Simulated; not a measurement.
## Field-gradient calculation of CdSe

The run: field-gradient calculation of CdSe (I-4m2, 2 atoms in the cell). Method and program: DFT, LDA, PAW with the program's default frozen-core files, scalar-relativistic, no spin polarisation.

The structure derives from a Materials Project entry. It belongs to a series of runs on one base structure; here: equal xx and yy strain of -2 %, PAW files. Figures and captions count atoms from 1; the log counts them from 0 in places.

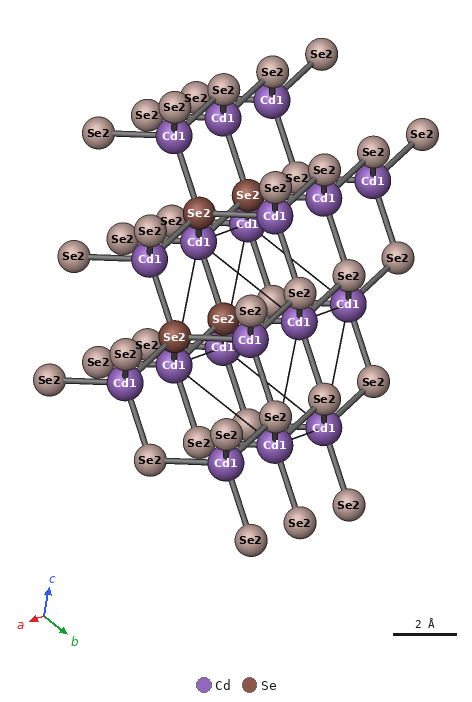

Fig. 1: The structure as given in the input (ball-and-stick view of the reduced cell, repeated 2 × 1 × 2, seen slightly off an axis; neighbours outside the cell are drawn fainter; atoms are numbered from 1 in the order of the input).

The input
```yaml
crystal:
  lattice:
    - [0.0, 3.0088657746, 3.0702711986]
    - [3.0088657746, 0.0, 3.0702711986]
    - [3.0088657746, 3.0088657746, 0.0]
  atoms:
    - { symbol: Cd, position: [0.0, 0.0, 0.0] }
    - { symbol: Se, position: [0.25, 0.25, 0.25] }
kpoints:
  mp_grid: { grid: [8, 8, 8] }
scf:
  occupations: { method: fermi_dirac, width: 0.03 }
hamiltonian:
  xc: lda
  pseudopotentials: { kind: paw }
output:
  forces: true
  stress: true
  eigenvalues: true
  efg: { contact_densities: true }
  write_density: true
  write_potential: true
  elf: true
  volumetric_format: npy
```

Launched with:
```bash
dft run input.yaml --threads 1 --pin off --max-ram 3072MiB --backend cpu --events-out ev --progress --plain --runs-dir out
```

The program's output
```
Cd: output.efg is read without spin–orbit coupling, which moves field gradients at and beside such atoms by some per cent and up to a factor of two; PAW files take it under magnetization.noncollinear and magnetization.spin_orbit
Engine: dft, x86_64-unknown-linux-gnu
Pseudopotentials: kind: paw
Pseudopotential: Cd, paw, valence charge 20, recommended cutoff 420 eV (normal), Cd.paw
Pseudopotential: Se, paw, valence charge 16, recommended cutoff 420 eV (normal), Se.paw
Functional definition: SPW92
  exchange = slater_x
  correlation = pw_c
Crystal: 2 atoms, lattice volume = 55.592 Å³
Basis set: ecut = 420 eV, 1075 PW (Γ)
Bands: 22, of which v1, the nominal top of the filled ones, is band 18 counted from 1 (17 counted from 0)
Symmetry: 8 space group operations
Space group: I-4m2 (ITA 119), of the structure as read, at distance tolerance 3.8e-5 Å
k-points: 59 of 512 (time reversal used)
Non-local potential: Cd, projectors of the file, l = 0: 3, l = 1: 2, l = 2: 2, l = 3: 1
Non-local potential: Se, projectors of the file, l = 0: 2, l = 1: 2, l = 2: 3, l = 3: 1
PAW form: soft (Blöchl's): semilocal exchange-correlation on the pseudo side does not see the compensation charge
PAW frozen core: Cd, regenerated for the run's functional, and the local potential with it (the file was generated under x = pbe(κ = 0.804, μ = 0.2195149727645171), c = pbe(β = 0.06672455060314922))
PAW frozen core: Se, regenerated for the run's functional, and the local potential with it (the file was generated under x = pbe(κ = 0.804, μ = 0.2195149727645171), c = pbe(β = 0.06672455060314922))
PAW one-centre angular grid: Cd, 590 points (default); XC on 64 Gauss nodes
PAW one-centre angular grid: Se, 590 points (default); XC on 64 Gauss nodes
Initial density: superposition of atomic densities (neutral atoms: chi_scale 0, normalization atom), corrected by the library's trained network
Initial wavefunctions: pseudopotential atomic-orbital guess
Functional: x = slater, c = lda
SCF iter   1: F=—  HF=-13502.236714 eV  |F-HF|=—  |Δ(HF+E_count)|=         —  Δρ=7.19e-3  dr2=2.26e-2  ethr=1.77e-3  ⟨swp⟩=6.0  Hψ=5609  notcnv=0
preconditioner: auto → none  [insulator: Δε(μ)=0.272 eV  Ē_g=11.992 eV  σ=0.030 eV  W_gap=0.98  n_scr=14 (ndim 8)  ℏωp=21.1 eV  f_vac=0.199  D(μ)=0.00/eV (n_scr^D=0)  ε∞_Penn≈4.1]
SCF iter   2: F=—  HF=-13502.230077 eV  |F-HF|=—  |Δ(HF+E_count)|=   6.64e-3  Δρ=2.48e-3  dr2=1.52e-3  ethr=6.27e-5  ⟨swp⟩=2.0  Hψ=2478  notcnv=0
SCF iter   3: F=—  HF=-13502.229775 eV  |F-HF|=—  |Δ(HF+E_count)|=   3.01e-4  Δρ=1.15e-3  dr2=3.20e-4  ethr=4.22e-6  ⟨swp⟩=2.3  Hψ=1921  notcnv=0
SCF iter   4: F=—  HF=-13502.229735 eV  |F-HF|=—  |Δ(HF+E_count)|=   4.01e-5  Δρ=2.60e-4  dr2=4.62e-5  ethr=8.88e-7  ⟨swp⟩=2.0  Hψ=1773  notcnv=0
SCF iter   5: F=—  HF=-13502.229721 eV  |F-HF|=—  |Δ(HF+E_count)|=   1.46e-5  Δρ=2.47e-5  dr2=2.73e-7  ethr=1.28e-7  ⟨swp⟩=2.1  Hψ=1828  notcnv=0
SCF iter   6: F=-13502.229721 eV  HF=-13502.229721 eV  |F-HF|=2.11e-9  |Δ(HF+E_count)|=   3.43e-8  Δρ=5.89e-6  dr2=1.30e-8  ethr=2.78e-10  ⟨swp⟩=8.0  Hψ=8505  notcnv=0
SCF 1 converged in 6 iterations: F = -13502.229721 eV  dr2 = 1.30e-8
  greatest PAW one-centre occupation: 1.000 electrons in one spin orbital (limit 2), on the Cd atom at site 0 (counted from 0), in its partial waves of l = 0
SCF converged after 6 iterations
Free energy (F): -13502.229721 eV
Harris-Foulkes:  -13502.229721 eV  (|F-HF|=2.11e-9)
Internal energy: -13502.229711 eV  (E = F + TS)
E sigma→0 (E₀):  -13502.229716 eV
Entropy (-TS):   -0.000010 eV (-0.005 meV/atom)
Fermi energy:    7.527440 eV
--- Per-component energies (eV) ---
  E_band       = -898.098772
  E_kinetic    = 624.527022
  E_local      = -6360.309234  (includes V_loc(G=0)·N_el)
  E_nonlocal   = -548.327809
  E_hartree    = 3016.867332
  E_xc         = -279.009639
  E_vxc        = -319.768178  (∫ρ·V_xc dr)
  E_paw        = -5774.441705  (= ΣΔE_a)
  E_vpaw       = -327.958410  (= ΣTr[D̂ρ^β])
  E_aug_tail   = -0.000619  (compensation charges beyond the density's cutoff)
  E_ewald      = -4184.518991
  E_core_change = 2.983931  (= ΣΔE_core)
  E_smearing   = -0.000010  (= −TS)
  E_closure    = 0.000000  (closes the sum)
  Σ components = -13502.229721   (vs F -13502.229721, Δ=0.00e0)
--- Forces (eV/Å), atoms counted from 1 ---
  atom   1  Cd    -0.00000000    -0.00000000    -0.00000000
  atom   2  Se     0.00000000     0.00000000     0.00000000
  max |Σ_I F_I| component: 7.63e-17 eV/Å
--- Stress (GPa, compression-positive) ---
       -1.248445      -0.000000      -0.000000
       -0.000000      -1.248445      -0.000000
       -0.000000      -0.000000      -1.671317
  P = ⅓ Tr σ = -1.3894 GPa (-13.894 kbar)
--- PAW observables at the nuclei: V_zz in 10²¹ V/m², potentials from the cell's mean, atoms counted from 1 ---
  atom   1  Cd V_zz =    -0.608087   η = 0.0000   by run symmetry: allowed
            electrostatic potential = -7704.100212 V   contact ρ = 1031727.869111 e/Å³
  atom   2  Se V_zz =    +0.835178   η = 0.0000   by run symmetry: allowed
            electrostatic potential = -4709.789086 V   contact ρ = 261622.500921 e/Å³
--- Band table (eV; the first three rows and the last of 59) ---
  k-point 0: bands = ["-94.1144", "-55.2630", "-55.2630", "-55.2587", "-39.5858", "-39.5858", "-39.5832", "-39.5825", "-39.5789", "-5.4135", "-0.6494", "-0.6406", "-0.6406", "-0.2554", "-0.2480", "7.2818", "7.3499", "7.3499", "7.6805", "13.1392", "13.1392", "13.1439"]
  k-point 1: bands = ["-94.1144", "-55.2630", "-55.2630", "-55.2587", "-39.5858", "-39.5858", "-39.5832", "-39.5825", "-39.5789", "-5.3572", "-0.6292", "-0.6226", "-0.5962", "-0.2558", "-0.2498", "6.0236", "7.1702", "7.2230", "8.7590", "12.9020", "13.3458", "13.3530"]
  k-point 2: bands = ["-94.1144", "-55.2631", "-55.2630", "-55.2588", "-39.5859", "-39.5858", "-39.5831", "-39.5825", "-39.5789", "-5.2195", "-0.5901", "-0.5828", "-0.4338", "-0.2507", "-0.2488", "4.5495", "6.8741", "6.9441", "9.4359", "13.1098", "13.6487", "13.7052"]
  k-point 58: bands = ["-94.1144", "-55.2631", "-55.2631", "-55.2590", "-39.5858", "-39.5858", "-39.5832", "-39.5826", "-39.5788", "-4.9050", "-0.4461", "-0.3693", "-0.3693", "-0.1913", "0.0857", "3.0339", "5.4651", "5.4651", "10.2997", "11.0638", "16.1011", "17.4364"]
```

File rho_z.tsv
```
# z_ang	rho[e/angstrom^3]
# format = dft-planar-average/11
# lattice	0.000000000	3.008865775	3.070271199
# lattice	3.008865775	0.000000000	3.070271199
# lattice	3.008865775	3.008865775	0.000000000
# sites	2
# site	48	0.000000000	0.000000000	0.000000000
# site	34	1.504432887	1.504432887	1.535135599
0.000000	1.417846e0
0.141839	1.385811e0
0.283679	1.255979e0
0.425518	1.103584e0
0.567357	1.019216e0
0.709196	1.065077e0
0.851036	1.215671e0
0.992875	1.338168e0
1.134714	1.288117e0
1.276554	1.049759e0
1.418393	7.409142e-1
1.560232	4.830840e-1
1.702072	3.157882e-1
1.843911	2.196276e-1
1.985750	1.649801e-1
2.127589	1.311183e-1
2.269429	1.068680e-1
2.411268	8.886556e-2
2.553107	7.719894e-2
2.694947	7.151100e-2
2.836786	7.230663e-2
2.978625	8.171389e-2
3.120464	1.040163e-1
3.262304	1.494680e-1
3.404143	2.350896e-1
3.545982	3.790438e-1
3.687822	5.886473e-1
3.829661	8.471581e-1
3.971500	1.110988e0
4.113339	1.319636e0
```

File v_z.tsv
```
# z_ang	v_es[eV]	v_tot[eV]
# format = dft-planar-average/11
# xc	lda
# density_cutoff_ev	1680
# datasets	Cd=:simpson_from_first_knot:soft:shift=-2331302	Se=:simpson_from_first_knot:soft:shift=-2261459
# lattice	0.000000000	3.008865775	3.070271199
# lattice	3.008865775	0.000000000	3.070271199
# lattice	3.008865775	3.008865775	0.000000000
# sites	2
# site	48	0.000000000	0.000000000	0.000000000
# site	34	1.504432887	1.504432887	1.535135599
0.000000	3.047051e0	-8.534332e0
0.141839	2.289226e0	-9.562695e0
0.283679	1.838670e0	-1.014820e1
0.425518	1.786371e0	-1.022478e1
0.567357	2.074183e0	-9.875905e0
0.709196	2.613041e0	-9.197251e0
0.851036	3.341027e0	-8.244029e0
0.992875	4.190079e0	-7.081284e0
1.134714	5.046136e0	-5.830481e0
1.276554	5.779869e0	-4.635680e0
1.418393	6.353166e0	-3.554726e0
1.560232	6.875779e0	-2.502156e0
1.702072	7.471441e0	-1.379661e0
1.843911	8.223785e0	-1.219449e-1
1.985750	9.154191e0	1.284860e0
2.127589	1.011855e1	2.689930e0
2.269429	1.086513e1	3.826093e0
2.411268	1.126830e1	4.547356e0
2.553107	1.140935e1	4.914371e0
2.694947	1.135696e1	4.973849e0
2.836786	1.112938e1	4.721246e0
2.978625	1.068493e1	4.095657e0
3.120464	9.968353e0	3.035817e0
3.262304	9.054135e0	1.632426e0
3.404143	8.082654e0	6.216572e-2
3.545982	7.150727e0	-1.532090e0
3.687822	6.283926e0	-3.080861e0
3.829661	5.466084e0	-4.563916e0
3.971500	4.681602e0	-5.962743e0
4.113339	3.889664e0	-7.282563e0
```

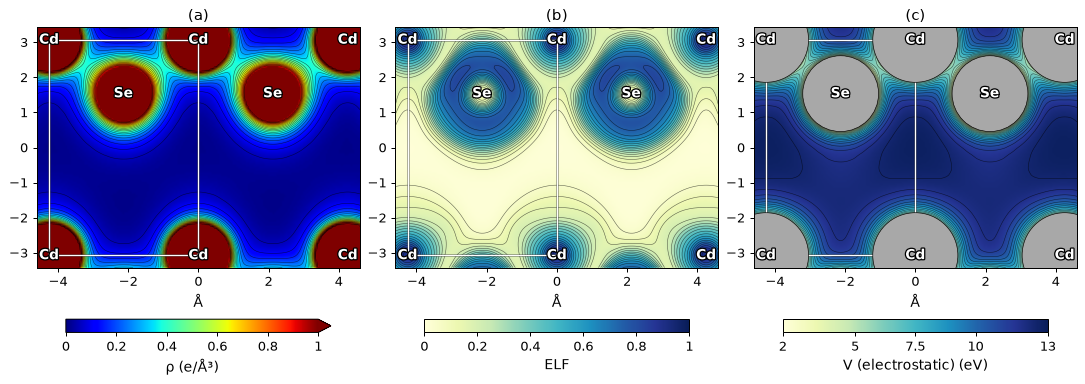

Fig. 2: (a) valence charge density (pseudo); (b) ELF; (c) electrostatic potential energy of an electron on the (100) plane of the conventional cell. Grey discs, where drawn, cover atomic cores. Cd–Se (2.62 Å): ρ at the midpoint is about 0.39 e/Å³; the ELF is about 0.40 at the midpoint. Away from the nuclei the density in this plane falls to 0.01 e/Å³ at its lowest. The strong features right at Cd lie inside the PAW spheres (semicore, d or f shells) and say nothing about bonding. Outside the cores the potential energy rises away from the atoms and is highest about 2.6 Å from the nearest atoms; outside the discs it spans about 10 eV, and its zero is arbitrary. Core electrons are frozen (PAW), so the fields are smoothed inside the atomic spheres.

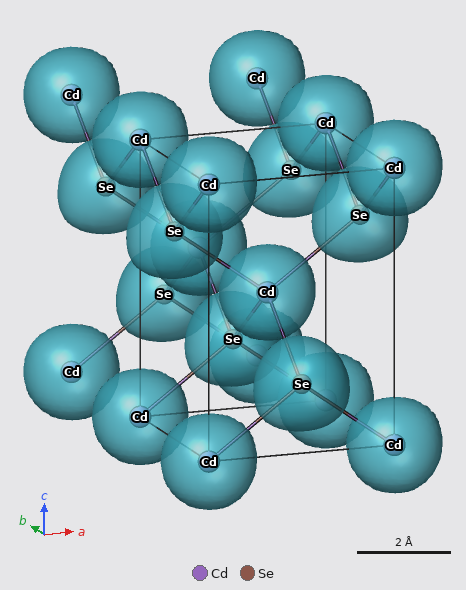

Fig. 3: Isosurface of the valence electron density at 0.5 e/Å³ (cyan), seen slightly off an axis. Sticks mark near contacts. The outline is the cell set on symmetry axes. At this value the density breaks into separate islands; it holds about 85 % of the electrons treated as valence (semicore included). It is pinched off along the Cd–Se (2.62 Å) contacts. On the grid the lowest density along these lines, outside the cores, is 0.39 e/Å³ (Cd–Se, 2.62 Å).

Summary

```json
{"quantity": "outcome", "value": "converged"}
{"quantity": "space group (tolerance 0.01 Å)", "value": "I-4m2 (119)"}
{"quantity": "electrons treated", "value": "36"}
{"quantity": "free energy", "value": "−13502.2297 eV"}
{"quantity": "Fermi energy", "value": "7.527 eV"}
{"quantity": "pressure", "value": "−1.39 GPa"}
{"quantity": "field gradient V_zz (10²¹ V/m²)", "value": "Cd −0.61, Se 0.84"}
{"quantity": "largest force (length of the vector)", "value": "under 0.001 eV/Å"}
{"quantity": "hardware", "value": "1 thread of Intel Xeon (Sapphire Rapids), 64 GiB of memory available, shared host"}
{"quantity": "wall time", "value": "6.4 s"}
{"quantity": "peak memory", "value": "0.46 GiB"}
```

Remarks

Warnings of the run: the field gradients leave out spin–orbit coupling.
